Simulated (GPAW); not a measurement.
# X-ray absorption near the Si K edge of SrSi: what the core hole does

SrSi, orthorhombic, space group Cmcm (No. 63); a = 4.830 Å, b = 11.330 Å and c = 4.040 Å. The absorbing Si atom has two Si at 2.51 Å as nearest neighbours. GPAW gave the spectrum, with LDA and dipole transitions into the empty bands. Each line is drawn as a Gaussian of 0.9 eV full width that widens to 3.5 eV at 25 eV.

Both curves are for the same site and scaled to the same mean over the first 20 eV, so a change of the whole doesn't show. Each counts energy from its own Fermi level.

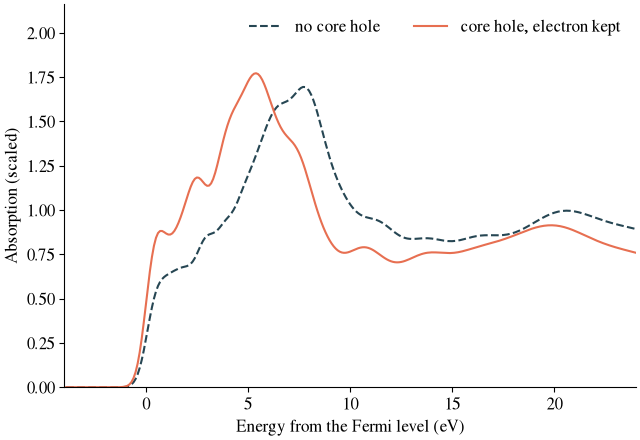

With the hole, the first 6 eV of the scaled curve hold 43 % more weight than without it. Point by point the curves differ by up to 32 % of the greatest height. A core hole attracts the excited electron and pulls the empty states of its atom down. The holes repeat every 7.4 Å, close enough that they may still act on each other.

Values given without a source come from calculations.

Run times and hardware (GPAW, LDA, SrSi, cutoff 430 eV), all on 4 MPI ranks of Arm Neoverse V2, shared host:

| run | atoms | k-mesh | spectrum's k-mesh | empty bands | core hole | wall time |
| --- | --- | --- | --- | --- | --- | --- |
| SCF | 4 | 6×6×6 | – | – | – | 13 s |
| core-level spectrum | 4 | 8×8×9 | 7×7×8 | 69 | – | 1.7 min |
| core-level spectrum | 16 | 4×4×3 | 5×5×4 | 265 | XCH | 25 min |
